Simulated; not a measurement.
Single-point calculation, with input and output: CdTe

- system: CdTe (P6₃mc, 4 atoms in the cell)
- method: DFT r2SCAN, scalar-relativistic, plane waves, PAW, no spin polarisation

The structure derives from a Materials Project entry. Figures and captions count atoms from 1; the log counts them from 0 in places.

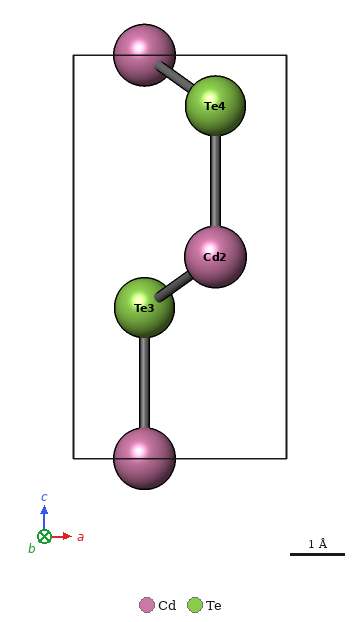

Fig. 1: The structure (ball-and-stick view of the cell of the calculation, along the b axis; atoms are numbered from 1 in the order of the input). Near neighbours in the crystal (not all of them lie inside the picture): Cd has 4 Te at 2.84 to 2.85 Å; Te has 4 Cd at 2.84 to 2.85 Å.

**The input**
```yaml
crystal:
  lattice:
    - [4.6332671542, 0.0, 0.0]
    - [-2.3166335771, 4.012527058, 0.0]
    - [0.0, 0.0, 7.60243218]
  atoms:
    - { symbol: Cd, position: [0.33333333, 0.66666667, 0.00036456] }
    - { symbol: Cd, position: [0.66666667, 0.33333333, 0.50036456] }
    - { symbol: Te, position: [0.33333333, 0.66666667, 0.37463544] }
    - { symbol: Te, position: [0.66666667, 0.33333333, 0.87463544] }
basis:
  ecutwfc: 500
kpoints:
  mp_grid: { grid: [6, 6, 4] }
hamiltonian:
  xc: r2scan
scf:
  occupations: { method: gaussian, width: 0.1 }
output:
  forces: true
  stress: true
  eigenvalues: true
```

Command:
```bash
dft run input.yaml --threads 1 --pin off --max-ram 2560MiB --backend cpu --events-out ev --progress --plain --runs-dir out
```

**The program's output**
```
Engine: dft, x86_64-unknown-linux-gnu
Pseudopotentials: kind: paw
Pseudopotential: Cd, paw, valence charge 20, recommended cutoff 500 eV (meta_gga), Cd.paw
Pseudopotential: Te, paw, valence charge 16, recommended cutoff 500 eV (meta_gga), Te.paw
Functional definition: r2SCAN
  parameter k0 = 0.174
  parameter k1 = 0.065
  parameter a1 = 4.9479
  exchange = r2scan_x(k0 = k0, k1 = k1, a1 = a1)
  correlation = r2scan_c
Crystal: 4 atoms, lattice volume = 141.338 Å³
Basis set: ecut = 500 eV, 3633 PW (Γ), exchange–correlation on 144×144×240 points (64 copies of the dense FFT grid, shifted against one another)
Bands: 44, of which v1, the nominal top of the filled ones, is band 36 counted from 1 (35 counted from 0)
Symmetry: 12 space group operations
Space group: P63mc (ITA 186), of the structure as read, at distance tolerance 5.2e-5 Å
k-points: 21 of 144 (time reversal used)
Non-local potential: Cd, projectors of the file, l = 0: 3, l = 1: 2, l = 2: 2, l = 3: 1
Non-local potential: Te, projectors of the file, l = 0: 2, l = 1: 2, l = 2: 2, l = 3: 2
PAW form: soft (Blöchl's): semilocal exchange-correlation on the pseudo side does not see the compensation charge
PAW frozen core: Cd, regenerated for the run's functional (the file was generated under x = pbe(κ = 0.804, μ = 0.2195149727645171), c = pbe(β = 0.06672455060314922))
PAW frozen core: Te, regenerated for the run's functional (the file was generated under x = pbe(κ = 0.804, μ = 0.2195149727645171), c = pbe(β = 0.06672455060314922))
PAW one-centre angular grid: Cd, 590 points (default); XC on 160 Gauss nodes
PAW one-centre angular grid: Te, 590 points (default); XC on 160 Gauss nodes
Initial density: superposition of atomic densities (neutral atoms: chi_scale 0, normalization atom), corrected by the library's trained network
Initial wavefunctions: pseudopotential atomic-orbital guess
Functional: x = r2scan, c = r2scan; τ floored in thin density (d = 2e-4 eV/Å³)
SCF iter   1: F=—  HF=-30528.252542 eV  |F-HF|=—  |Δ(HF+E_count)|=         —  Δρ=4.46e-3  dr2=1.68e-2  dr2_τ=2.15e-2  ethr=1.77e-3  ⟨swp⟩=7.8  Hψ=3785  notcnv=0
preconditioner: auto → Resta (q_TF=auto, 2.438 Å⁻¹)  ε∞=3.5  [insulator: Δε(μ)=1.158 eV  Ē_g=11.913 eV  σ=0.100 eV  W_gap=1.00  n_scr=34 (ndim 8)  ℏωp=18.7 eV  f_vac=0.199  D(μ)=0.00/eV (n_scr^D=0)  ε∞_Penn≈3.5]
SCF iter   2: F=—  HF=-30528.264000 eV  |F-HF|=—  |Δ(HF+E_count)|=   1.15e-2  Δρ=2.40e-3  dr2=3.97e-3  dr2_τ=7.61e-4  ethr=2.34e-5  ⟨swp⟩=2.0  Hψ=1552  notcnv=0  defer=38
SCF iter   3: F=—  HF=-30528.266135 eV  |F-HF|=—  |Δ(HF+E_count)|=   2.13e-3  Δρ=5.99e-4  dr2=5.18e-4  dr2_τ=1.23e-5  ethr=5.51e-6  ⟨swp⟩=2.1  Hψ=1436  notcnv=0  defer=22
automatic band count: iteration 3 solves 43 bands in place of 44: the levels show a gap, and the empty bands left out lie too high to hold charge; the band table lists the bands solved (type scf.n_extra_bands for more)
SCF iter   4: F=—  HF=-30528.266345 eV  |F-HF|=—  |Δ(HF+E_count)|=   2.10e-4  Δρ=1.34e-4  dr2=4.64e-5  dr2_τ=1.81e-6  ethr=7.20e-7  ⟨swp⟩=2.0  Hψ=1244  notcnv=0  defer=22
SCF iter   5: F=—  HF=-30528.266341 eV  |F-HF|=—  |Δ(HF+E_count)|=   4.16e-6  Δρ=5.59e-5  dr2=5.62e-6  dr2_τ=1.70e-7  ethr=6.45e-8  ⟨swp⟩=2.0  Hψ=1454  notcnv=0  defer=22
SCF iter   6: F=—  HF=-30528.266345 eV  |F-HF|=—  |Δ(HF+E_count)|=   4.06e-6  Δρ=1.13e-5  dr2=2.97e-7  dr2_τ=4.77e-9  ethr=7.80e-9  ⟨swp⟩=2.0  Hψ=1244  notcnv=0  defer=22
SCF iter   7: F=-30528.266345 eV  HF=-30528.266345 eV  |F-HF|=4.95e-9  |Δ(HF+E_count)|=   2.90e-7  Δρ=3.00e-6  dr2=1.77e-8  dr2_τ=2.78e-10  ethr=1.39e-10  ⟨swp⟩=9.9  Hψ=3903  notcnv=0
SCF 1 converged in 7 iterations: F = -30528.266345 eV  dr2 = 1.77e-8
  greatest PAW one-centre occupation: 1.001 electrons in one spin orbital (limit 2), on the Cd atom at site 0 (counted from 0), in its partial waves of l = 1
SCF converged after 7 iterations
Free energy (F): -30528.266345 eV
Harris-Foulkes:  -30528.266345 eV  (|F-HF|=4.95e-9)
Internal energy: -30528.266345 eV  (E = F + TS)
E sigma→0 (E₀):  -30528.266345 eV
Fermi energy:    7.310086 eV
--- Per-component energies (eV) ---
  E_band       = -1685.176133
  E_kinetic    = 1370.466448
  E_local      = -11028.424913  (includes V_loc(G=0)·N_el)
  E_nonlocal   = -551.289965
  E_hartree    = 5548.609840
  E_xc         = -566.380693
  E_vxc        = -714.452196  (∫ρ·V_xc dr)
  E_paw        = -17586.101638  (= ΣΔE_a)
  E_vpaw       = -1907.125254  (= ΣTr[D̂ρ^β])
  E_aug_tail   = -0.000064  (compensation charges beyond the density's cutoff)
  E_vtau       = 48.431061  (kinetic-family band-sum trace: ∫τ·v_τ [+ j·A + Jᵃ·Aᵃ] dr)
  E_ewald      = -7714.585530
  E_core_change = -0.559830  (= ΣΔE_core)
  E_smearing   = -0.000000  (= −TS)
  E_closure    = -0.000000  (closes the sum)
  Σ components = -30528.266345   (vs F -30528.266345, Δ=0.00e0)
--- Forces (eV/Å), atoms counted from 1 ---
  atom   1  Cd     0.00000000    -0.00000000     0.00013828
  atom   2  Cd     0.00000000     0.00000000     0.00013828
  atom   3  Te     0.00000000    -0.00000000    -0.00014466
  atom   4  Te    -0.00000000     0.00000000    -0.00014466
  max |Σ_I F_I| component: 1.28e-5 eV/Å
--- Stress (GPa, compression-positive) ---
       -0.040549       0.000000      -0.000000
        0.000000      -0.040549       0.000000
       -0.000000       0.000000      -0.083160
  P = ⅓ Tr σ = -0.0548 GPa (-0.548 kbar)
--- Band table (eV; the first three rows and the last of 21) ---
  k-point 0: bands = ["-98.1740", "-98.1740", "-58.3265", "-58.3264", "-58.3264", "-58.3264", "-58.3263", "-58.3263", "-29.9937", "-29.9936", "-29.9912", "-29.9912", "-29.9912", "-29.9912", "-29.9819", "-29.9819", "-29.9816", "-29.9816", "-4.6183", "-4.2466", "-1.7842", "-1.7784", "-1.7784", "-1.7326", "-1.7326", "-1.5507", "-1.5507", "-1.5220", "-1.5220", "-1.1862", "2.4141", "5.9521", "5.9521", "6.6351", "6.7052", "6.7052", "7.9093", "8.7426", "11.7022", "11.7022", "11.9238", "12.8824", "12.8824"]
  k-point 1: bands = ["-98.1740", "-98.1739", "-58.3264", "-58.3264", "-58.3263", "-58.3263", "-58.3263", "-58.3263", "-29.9937", "-29.9936", "-29.9912", "-29.9912", "-29.9912", "-29.9912", "-29.9818", "-29.9818", "-29.9816", "-29.9816", "-4.5617", "-4.2977", "-1.7727", "-1.7727", "-1.7404", "-1.7404", "-1.7400", "-1.5456", "-1.5456", "-1.5253", "-1.5253", "-1.3399", "2.8966", "5.5294", "6.0514", "6.0514", "6.5819", "6.5819", "8.7939", "8.8677", "11.6794", "11.8113", "11.8113", "12.6125", "12.6125"]
  k-point 2: bands = ["-98.1740", "-98.1740", "-58.3264", "-58.3264", "-58.3263", "-58.3263", "-58.3263", "-58.3263", "-29.9937", "-29.9937", "-29.9912", "-29.9912", "-29.9912", "-29.9912", "-29.9817", "-29.9817", "-29.9817", "-29.9817", "-4.4270", "-4.4270", "-1.7576", "-1.7576", "-1.7576", "-1.7576", "-1.5893", "-1.5893", "-1.5346", "-1.5346", "-1.5346", "-1.5346", "4.0668", "4.0668", "6.3048", "6.3048", "6.3048", "6.3048", "9.1240", "9.1240", "12.1426", "12.1426", "12.1426", "12.1426", "12.3293"]
  k-point 20: bands = ["-98.1739", "-98.1739", "-58.3264", "-58.3264", "-58.3264", "-58.3264", "-58.3264", "-58.3264", "-29.9934", "-29.9934", "-29.9912", "-29.9912", "-29.9911", "-29.9911", "-29.9816", "-29.9816", "-29.9816", "-29.9816", "-4.1568", "-4.1568", "-1.6848", "-1.6848", "-1.6802", "-1.6802", "-1.5513", "-1.5513", "-1.5475", "-1.5475", "-1.0374", "-1.0374", "2.5797", "2.5797", "4.3267", "4.3267", "5.5868", "5.5868", "9.9784", "9.9784", "12.0417", "12.0417", "12.7137", "12.7137", "14.6232"]
```

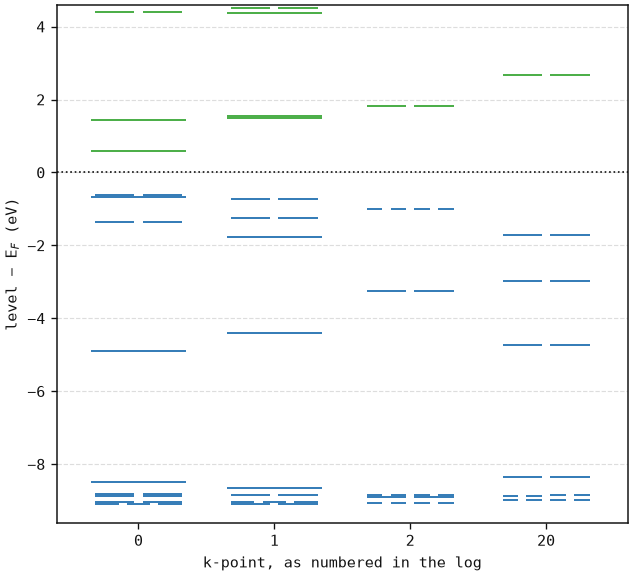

Fig. 2: Kohn–Sham levels near the Fermi level (dotted) at the few k-points that the log prints; levels within 0.02 eV of each other stand side by side. Among these points the highest filled and lowest empty levels are 1.20 eV apart, which is the gap on the mesh.

**Results in brief**

| quantity | value |
| --- | --- |
| outcome | converged |
| space group (tolerance 0.01 Å) | P6₃mc (186) |
| electrons treated | 72 |
| free energy | −30528.2663 eV |
| Fermi energy | 7.310 eV |
| gap on the k-point mesh | 1.20 eV |
| pressure | −0.05 GPa |
| largest force (length of the vector) | under 0.001 eV/Å |
| hardware | 1 thread of Intel Xeon @ 2.50GHz (Skylake/Cascade Lake), 64 GiB of memory available, shared host |
| wall time | 20 s |
| peak memory | 0.73 GiB |
